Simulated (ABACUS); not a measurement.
# Band-structure run of KBr

KBr (Fm-3m, 2 atoms in the cell), computed with Kohn-Sham DFT of a periodic cell, PBE, PseudoDojo NC FR 0.4 PBE standard, no spin polarisation (ABACUS 3.10.1).

The structure derives from an entry of the Crystallography Open Database. It belongs to a series of runs on one base structure; here: bands on the converged density.

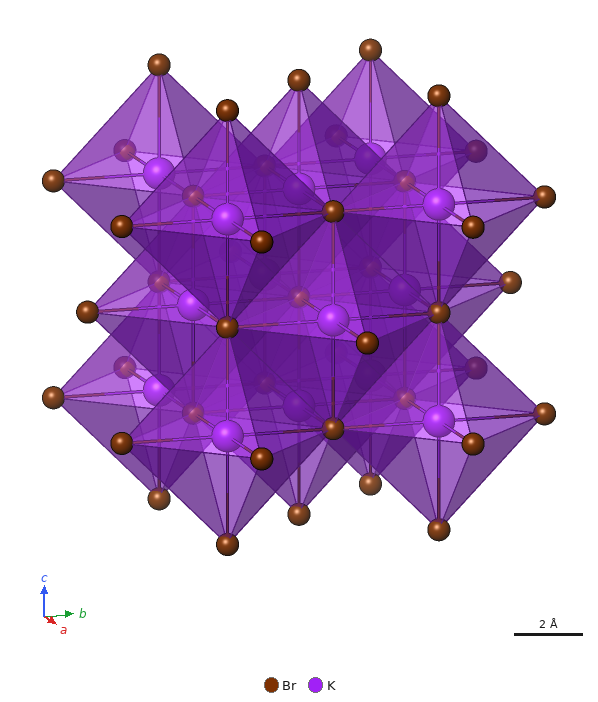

Figure 1. The input geometry (polyhedral view of the cell 4 times as large as that of the calculation, set on its symmetry axes, seen slightly off an axis; polyhedra are completed across the faces of the cell). An atom can appear more than once, as a periodic image.

### Input
```
INPUT_PARAMETERS
suffix              KBr
calculation         nscf
basis_type          lcao
pseudo_dir          ./
orbital_dir         ./
symmetry            -1
dft_functional      pbe
ecutwfc             100.0
pseudo_rcut         7
nspin               1
nbands              18
ks_solver           genelpa
smearing_method     fd
smearing_sigma      0.00367493
scf_thr             1e-07
scf_nmax            100
mixing_type         broyden
mixing_beta         0.7
init_chg            file
out_band            1
```

### File STRU
```
ATOMIC_SPECIES
Br 79.9040 Br.upf
K 39.0983 K.upf

NUMERICAL_ORBITAL
Br_confined-atom_7au_2s2p1d.orb
K_confined-atom_10au_3s2p1d.orb

LATTICE_CONSTANT
1.8897261246

LATTICE_VECTORS
0.0000000000 3.3000000000 3.3000000000
3.3000000000 0.0000000000 3.3000000000
3.3000000000 3.3000000000 0.0000000000

ATOMIC_POSITIONS
Direct

Br
0.0
1
0.5000000000 0.5000000000 0.5000000000 1 1 1

K
0.0
1
0.0000000000 0.0000000000 0.0000000000 1 1 1
```

### File KPT
```
K_POINTS
12
Line
0.00000000 0.00000000 0.00000000 10 // G
0.50000000 0.00000000 0.50000000 10 // X
0.50000000 0.25000000 0.75000000 10 // W
0.37500000 0.37500000 0.75000000 10 // K
0.00000000 0.00000000 0.00000000 10 // G
0.50000000 0.50000000 0.50000000 10 // L
0.62500000 0.25000000 0.62500000 10 // U
0.50000000 0.25000000 0.75000000 10 // W
0.50000000 0.50000000 0.50000000 10 // L
0.37500000 0.37500000 0.75000000 1 // K
0.62500000 0.25000000 0.62500000 10 // U
0.50000000 0.00000000 0.50000000 1 // X
```

Hardware: 4 threads of Intel Xeon @ 2.90GHz (Ice Lake), 32 GiB of memory available, shared host.

Run as:
```bash
OMP_NUM_THREADS=1 mpirun -np 4 abacus > log
```

### The program's output
```
ABACUS v3.10.1

               Atomic-orbital Based Ab-initio Computation at UStc

 ------------------------------------------------------------------------------------

 READING GENERAL INFORMATION
                           global_out_dir = OUT.KBr/
                           global_in_card = INPUT
                               pseudo_dir = ./
                              orbital_dir = ./
                                    DSIZE = 4
                                    GSIZE = 1

 READING UNITCELL INFORMATION
                                    ntype = 2
                  lattice constant (Bohr) = 1.88973
              lattice constant (Angstrom) = 1

 READING ATOM TYPE 1
                               atom label = Br
                      L=0, number of zeta = 2
                      L=1, number of zeta = 2
                      L=2, number of zeta = 1
             number of atom for this type = 1

 READING ATOM TYPE 2
                               atom label = K
                      L=0, number of zeta = 3
                      L=1, number of zeta = 2
                      L=2, number of zeta = 1
             number of atom for this type = 1

                        TOTAL ATOM NUMBER = 2
DIRECT COORDINATES
    atom                   x                   y                   z     mag                  vx                  vy                  vz
taud_Br1            0.5000000000        0.5000000000        0.5000000000  0.0000        0.0000000000        0.0000000000        0.0000000000
taud_K1            0.0000000000        0.0000000000        0.0000000000  0.0000        0.0000000000        0.0000000000        0.0000000000

                          Volume (Bohr^3) = 485.03
                             Volume (A^3) = 71.8739

 Lattice vectors: (Cartesian coordinate: in unit of a_0)
                   +0                +3.3                +3.3
                 +3.3                  +0                +3.3
                 +3.3                +3.3                  +0
 Reciprocal vectors: (Cartesian coordinate: in unit of 2 pi/a_0)
            -0.151515           +0.151515           +0.151515
            +0.151515           -0.151515           +0.151515
            +0.151515           +0.151515           -0.151515
 The esolver type has been set to : ksdft_lcao

                PAO radial cut off (Bohr) = 7

 Read in pseudopotential file is Br.upf
                     pseudopotential type = NC
          exchange-correlation functional = PBE
                 nonlocal core correction = 1
                        valence electrons = 7
                                     lmax = 2
                           number of zeta = 2
                     number of projectors = 6
                           L of projector = 0
                           L of projector = 0
                           L of projector = 1
                           L of projector = 1
                           L of projector = 2
                           L of projector = 2
                PAO radial cut off (Bohr) = 7

 Read in pseudopotential file is K.upf
                     pseudopotential type = NC
          exchange-correlation functional = PBE
                 nonlocal core correction = 1
                        valence electrons = 9
                                     lmax = 2
                           number of zeta = 3
                     number of projectors = 6
                           L of projector = 0
                           L of projector = 0
                           L of projector = 1
                           L of projector = 1
                           L of projector = 2
                           L of projector = 2
     initial pseudo atomic orbital number = 9

 SETUP THE ELECTRONS NUMBER
            electron number of element Br = 7
      total electron number of element Br = 7
             electron number of element K = 9
       total electron number of element K = 9
            AUTOSET number of electrons:  = 16
                           occupied bands = 8
                                   NLOCAL = 27
                                   NBANDS = 18
                                   NBANDS = 18
                                   NLOCAL = 27

%%%%%%%%%%%%%%%%%%%%%%%%%%%%%%%%%%%%%%%%%%%%%%%%%%%%%%%%%%%%%%%%%%%%%%%%%%%%%%%%%%%%%%%%%%%%%%%%%%%%%%%%%%
 Warning: the number of valence electrons in pseudopotential > 1 for K: [Ar] 4s1
 Pseudopotentials with additional electrons can yield (more) accurate outcomes, but may be less efficient.
 If you're confident that your chosen pseudopotential is appropriate, you can safely ignore this warning.
%%%%%%%%%%%%%%%%%%%%%%%%%%%%%%%%%%%%%%%%%%%%%%%%%%%%%%%%%%%%%%%%%%%%%%%%%%%%%%%%%%%%%%%%%%%%%%%%%%%%%%%%%%

 SETUP THE PLANE WAVE BASIS
 energy cutoff for charge/potential (unit:Ry) = 400
            fft grid for charge/potential = [ 60, 60, 60 ]
                        fft grid division = [ 3, 3, 3 ]
        big fft grid for charge/potential = [ 20, 20, 20 ]
                                     nbxx = 2000
                                     nrxx = 54000

 SETUP PLANE WAVES FOR CHARGE/POTENTIAL
                    number of plane waves = 65547
                         number of sticks = 2149

 PARALLEL PW FOR CHARGE/POTENTIAL
     PROC   COLUMNS(POT)             PW
        1            537          16387
        2            537          16387
        3            538          16387
        4            537          16386
 --------------- sum -------------------
        4           2149          65547
                            number of |g| = 525
                                  max |g| = 36.18
                                  min |g| = 0.0688705

----------- Double Check Mixing Parameters Begin ------------
mixing_type: broyden
mixing_beta: 0.7
mixing_gg0: 1
mixing_gg0_min: 0.1
mixing_ndim: 8
----------- Double Check Mixing Parameters End ------------

 SETUP K-POINTS
                                    nspin = 1
                                   nkstot = 102
K-POINTS DIRECT COORDINATES
 KPOINTS    DIRECT_X    DIRECT_Y    DIRECT_Z  WEIGHT
       1  0.00000000  0.00000000  0.00000000  1.0000
       2  0.05000000  0.00000000  0.05000000  1.0000
       3  0.10000000  0.00000000  0.10000000  1.0000
       4  0.15000000  0.00000000  0.15000000  1.0000
       5  0.20000000  0.00000000  0.20000000  1.0000
       6  0.25000000  0.00000000  0.25000000  1.0000
       7  0.30000000  0.00000000  0.30000000  1.0000
       8  0.35000000  0.00000000  0.35000000  1.0000
       9  0.40000000  0.00000000  0.40000000  1.0000
      10  0.45000000  0.00000000  0.45000000  1.0000
      11  0.50000000  0.00000000  0.50000000  1.0000
      12  0.50000000  0.02500000  0.52500000  1.0000
      13  0.50000000  0.05000000  0.55000000  1.0000
      14  0.50000000  0.07500000  0.57500000  1.0000
      15  0.50000000  0.10000000  0.60000000  1.0000
      16  0.50000000  0.12500000  0.62500000  1.0000
      17  0.50000000  0.15000000  0.65000000  1.0000
      18  0.50000000  0.17500000  0.67500000  1.0000
      19  0.50000000  0.20000000  0.70000000  1.0000
      20  0.50000000  0.22500000  0.72500000  1.0000
      21  0.50000000  0.25000000  0.75000000  1.0000
      22  0.48750000  0.26250000  0.75000000  1.0000
      23  0.47500000  0.27500000  0.75000000  1.0000
      24  0.46250000  0.28750000  0.75000000  1.0000
      25  0.45000000  0.30000000  0.75000000  1.0000
      26  0.43750000  0.31250000  0.75000000  1.0000
      27  0.42500000  0.32500000  0.75000000  1.0000
      28  0.41250000  0.33750000  0.75000000  1.0000
      29  0.40000000  0.35000000  0.75000000  1.0000
      30  0.38750000  0.36250000  0.75000000  1.0000
[... 72 further k points ...]

           k-point number in this process = 102
       minimum distributed K point number = 102

[... K-POINTS CARTESIAN COORDINATES: 102 rows ...]

[... K-POINTS DIRECT COORDINATES: 102 rows ...]

 SETUP PLANE WAVES FOR WAVE FUNCTIONS
     energy cutoff for wavefunc (unit:Ry) = 100
              fft grid for wave functions = [ 60, 60, 60 ]
                    number of plane waves = 9577
                         number of sticks = 595

 PARALLEL PW FOR WAVE FUNCTIONS
     PROC   COLUMNS(POT)             PW
        1            148           2394
        2            148           2394
        3            150           2395
        4            149           2394
 --------------- sum -------------------
        4            595           9577

 SET NONLOCAL PSEUDOPOTENTIAL PROJECTORS
 SET NONLOCAL PSEUDOPOTENTIAL PROJECTORS
 max number of nonlocal projetors among all species is 6

 -------------------------------------------
 NONSELF-CONSISTENT
 -------------------------------------------

 SETUP SEARCHING RADIUS FOR PROGRAM TO SEARCH ADJACENT ATOMS
                  longest orb rcut (Bohr) = 10
   longest nonlocal projector rcut (Bohr) = 1.94
                     search radius (Bohr) = 23.9
              searching radius is (Bohr)) = 23.9
         searching radius unit is (Bohr)) = 1.89
                         PeriodicBoundary = 1
                        Radius(unit:lat0) = 12.6
                                   glayer = [ 5, 5, 5 ]
                             glayer_minus = [ 4, 4, 4 ]

Find the coordinate range of the input atom(unit:lat0).
                                  min_tau = [ -26.4, -26.4, -26.4 ]
                                  max_tau = [ 29.7, 29.7, 29.7 ]
                                BoxNumber = [ 9, 9, 9 ]

 SETUP EXTENDED REAL SPACE GRID FOR GRID INTEGRATION
                          real space grid = [ 60, 60, 60 ]
                 big cell numbers in grid = [ 20, 20, 20 ]
             meshcell numbers in big cell = [ 3, 3, 3 ]
                        extended fft grid = [ 28, 28, 28 ]
                dimension of extened grid = [ 77, 77, 77 ]
                            UnitCellTotal = 125
              Atom number in sub-FFT-grid = 2
    Local orbitals number in sub-FFT-grid = 27
                                ParaV.nnr = 13034
                                 init_chg = file
 try to read charge from file
 Read in the charge density: OUT.KBr//KBr-CHARGE-DENSITY.restart

 LCAO ALGORITHM --------------- ION=   1  ELEC=   1--------------------------------
[... levels at 102 k points of this process ...]

 Density error is 0.00000000000
----------------------------------------------------------
     Energy           Rydberg                 eV
----------------------------------------------------------
 E_KohnSham     -91.8251682167       -1249.3455075552
 E_KS(sigma->0) -91.8251682167       -1249.3455075552
 E_Harris       -91.8251682167       -1249.3455075552
 E_band         -9.7233854980        -132.2934466237
 E_one_elec     -29.0618895417       -395.4072924143
 E_Hartree      19.3048020591        262.6553067658
 E_xc           -23.2702055657       -316.6073893244
 E_Ewald        -58.7978751684       -799.9861325824
 E_entropy(-TS) -0.0000000000        -0.0000000000
 E_descf        0.0000000000         0.0000000000
 E_exx          0.0000000000         0.0000000000
 E_Fermi        0.1782986784         2.4258779724
----------------------------------------------------------

 charge density convergence is achieved
 final etot is -1249.3455076 eV
 EFERMI = 2.4258779724 eV

 STATE ENERGY(eV) AND OCCUPATIONS    NSPIN == 1
 1/102 kpoint (Cartesian) = 0.0000 0.0000 0.0000 (2027 pws)
       1       -26.6716      0.0196078
       2       -11.1001      0.0196078
       3       -10.1493      0.0196078
       4       -10.1493      0.0196078
       5       -10.1493      0.0196078
       6        1.17900      0.0196078
       7        1.17900      0.0196078
       8        1.17900      0.0196078
       9        5.78465    1.31364e-31
      10        9.64698    3.72142e-65
      11        9.64698    3.72142e-65
      12        9.64698    3.72142e-65
      13        9.91729    1.67048e-67
      14        9.91729    1.67048e-67
      15        17.7171        0.00000
      16        17.7171        0.00000
      17        17.7171        0.00000
      18        19.8444        0.00000

 2/102 kpoint (Cartesian) = 0.0000 0.015152 0.0000 (2041 pws)
       1       -26.6715      0.0196078
       2       -11.1078      0.0196078
       3       -10.1502      0.0196078
       4       -10.1502      0.0196078
       5       -10.1381      0.0196078
       6        1.12156      0.0196078
       7        1.17000      0.0196078
       8        1.17000      0.0196078
       9        5.87846    2.01220e-32
      10        9.61703    6.77363e-65
      11        9.70861    1.08501e-65
      12        9.70861    1.08501e-65
      13        9.93395    1.19721e-67
      14        9.99417    3.58999e-68
      15        17.5950        0.00000
      16        17.5950        0.00000
      17        17.7280        0.00000
      18        19.0741        0.00000

 3/102 kpoint (Cartesian) = 0.0000 0.030303 0.0000 (2033 pws)
       1       -26.6709      0.0196078
       2       -11.1266      0.0196078
       3       -10.1527      0.0196078
       4       -10.1527      0.0196078
       5       -10.1100      0.0196078
       6       0.973081      0.0196078
       7        1.14457      0.0196078
       8        1.14457      0.0196078
       9        6.13162    1.27267e-34
      10        9.53090    3.79321e-64
      11        9.88813    2.99305e-67
      12        9.88813    2.99305e-67
      13        9.98251    4.53258e-68
      14        10.2150    4.33780e-70
      15        17.2653        0.00000
      16        17.2653        0.00000
      17        17.6132        0.00000
      18        17.7597        0.00000

 4/102 kpoint (Cartesian) = 0.0000 0.045455 0.0000 (2027 pws)
       1       -26.6701      0.0196078
       2       -11.1467      0.0196078
       3       -10.1567      0.0196078
       4       -10.1567      0.0196078
       5       -10.0781      0.0196078
       6       0.785419      0.0196078
       7        1.10691      0.0196078
       8        1.10691      0.0196078
       9        6.48363    1.11483e-37
      10        9.39898    5.30704e-63
      11        10.0588    9.85016e-69
      12        10.1698    1.06996e-69
      13        10.1698    1.06996e-69
      14        10.5457    5.82027e-73
      15        15.9825        0.00000
      16        16.8106        0.00000
      17        16.8106        0.00000
      18        17.8096        0.00000

 5/102 kpoint (Cartesian) = 0.0000 0.060606 0.0000 (2030 pws)
       1       -26.6691      0.0196078
       2       -11.1585      0.0196078
       3       -10.1617      0.0196078
       4       -10.1617      0.0196078
       5       -10.0563      0.0196078
       6       0.607140      0.0196078
       7        1.06258      0.0196078
       8        1.06258      0.0196078
       9        6.88039    3.99068e-41
      10        9.23653    1.36722e-61
      11        10.1562    1.40542e-69
      12        10.5281    8.26456e-73
      13        10.5281    8.26456e-73
      14        10.9206    3.22350e-76
      15        14.4695        0.00000
      16        16.3203        0.00000
      17        16.3203        0.00000
      18        17.8734        0.00000

 6/102 kpoint (Cartesian) = 0.0000 0.075758 0.0000 (2023 pws)
       1       -26.6680      0.0196078
       2       -11.1553      0.0196078
       3       -10.1673      0.0196078
       4       -10.1673      0.0196078
       5       -10.0549      0.0196078
       6       0.469362      0.0196078
       7        1.01719      0.0196078
       8        1.01719      0.0196078
       9        7.28792    1.15153e-44
      10        9.06122    4.55598e-60
      11        10.2657    1.57317e-70
      12        10.9273    2.81595e-76
      13        10.9273    2.81595e-76
      14        11.2448    4.92072e-79
      15        13.2312        0.00000
      16        15.8751        0.00000
      17        15.8751        0.00000
      18        17.9452        0.00000

[... levels at 96 further k points ...]

 --------------------------------------------
 !FINAL_ETOT_IS -1249.345507555199 eV
 --------------------------------------------

 Output bands in file: OUT.KBr/BANDS_1.dat
```

### Standard output
```
ABACUS v3.10.1

               Atomic-orbital Based Ab-initio Computation at UStc

%%%%%%%%%%%%%%%%%%%%%%%%%%%%%%%%%%%%%%%%%%%%%%%%%%%%%%%%%%%%%%%%%%%%%%%%%%%%%%%%%%%%%%%%%%%%%%%%%%%%%%%%%
 Warning: the number of valence electrons in pseudopotential > 1 for K: [Ar] 4s1
 Pseudopotentials with additional electrons can yield (more) accurate outcomes, but may be less efficient.
 If you're confident that your chosen pseudopotential is appropriate, you can safely ignore this warning.
%%%%%%%%%%%%%%%%%%%%%%%%%%%%%%%%%%%%%%%%%%%%%%%%%%%%%%%%%%%%%%%%%%%%%%%%%%%%%%%%%%%%%%%%%%%%%%%%%%%%%%%%%

 UNIFORM GRID DIM        : 60 * 60 * 60
 UNIFORM GRID DIM(BIG)   : 20 * 20 * 20
 ---------------------------------------------------------
 ---------------------------------------------------------
 SPIN    KPOINTS         PROCESSORS  THREADS     NBASE
 1       102             4           4           27
 ---------------------------------------------------------
 Use Systematically Improvable Atomic bases
 ---------------------------------------------------------
 ELEMENT ORBITALS        NBASE       NATOM       XC
 Br      2s2p1d-7au      13          1
 K       3s2p1d-10au     14          1
 ---------------------------------------------------------
 Initial plane wave basis and FFT box
 ---------------------------------------------------------
 -------------------------------------------
 NONSELF-CONSISTENT :
 -------------------------------------------
 START CHARGE      : file
 ITER       ETOT/eV          EDIFF/eV         DRHO     TIME/s
 GE1     -1.24934551e+03   0.00000000e+00   0.0000e+00   0.39
```

### Summary

- outcome: converged
- space group (tolerance 0.01 Å): Fm-3m (225)
- electrons treated: 16
- Fermi energy: 2.426 eV
- gap on the band path: 4.61 eV
- wall time: 0.99 s (CPU time 3.7 s)
- peak memory: 0.48 GiB

Points of doubt noted for this run: home made orbitals.
